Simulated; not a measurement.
System: WSe2N (slab).

```
CELL_PARAMETERS angstrom
3.28548 0.00000 0.00000
-1.64274 2.84531 0.00000
0.00000 0.00000 18.86933
ATOMIC_POSITIONS crystal
Se 0.33333 0.66667 0.21198
W 0.66667 0.33333 0.30126
Se 0.33333 0.66667 0.39055
N 0.50000 0.33333 0.44167
```

Not relaxed (largest force 1.3 eV/Å); PAW files of the earlier set (soft_1); the program warned that a starting moment wasn't kept; spin-polarised, but the moments vanished.

Computed with DFT PBE+D3(BJ), scalar-relativistic, plane waves, PAW.

Q: What will maps of the valence pseudo-density and electron localisation function show?

A: W–N (2.71 Å): the density is about 0.29 e/Å³ at the midpoint; the ELF is about 0.20 at the midpoint: no shared electron pair shows on this line.

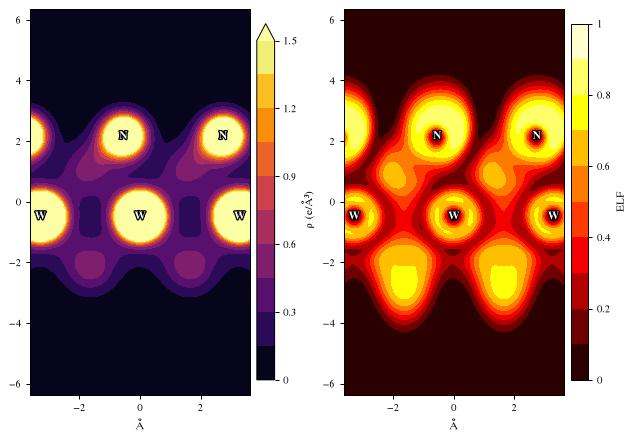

Computed valence pseudo-density and electron localisation function on the (010) plane of the calculation cell, a cut from vacuum to vacuum, in this order. Atoms just off the plane (Se, 0.9 Å away) can leave unmarked features too.

Core electrons are frozen (PAW), and the valence fields are smoothed inside the atomic spheres.

The PBE+D3(BJ) relaxation behind this (4 atoms in its input) took 2.8 min (wall time) on one thread of Intel Xeon 6975P-C (Granite Rapids), with a peak memory of 0.71 GiB. Launch command: `dft run input.yaml --threads 1 --pin off --max-ram 3072MiB --backend cpu --events-out ev --progress --plain --runs-dir out`. The host was shared, and the program was a development build.
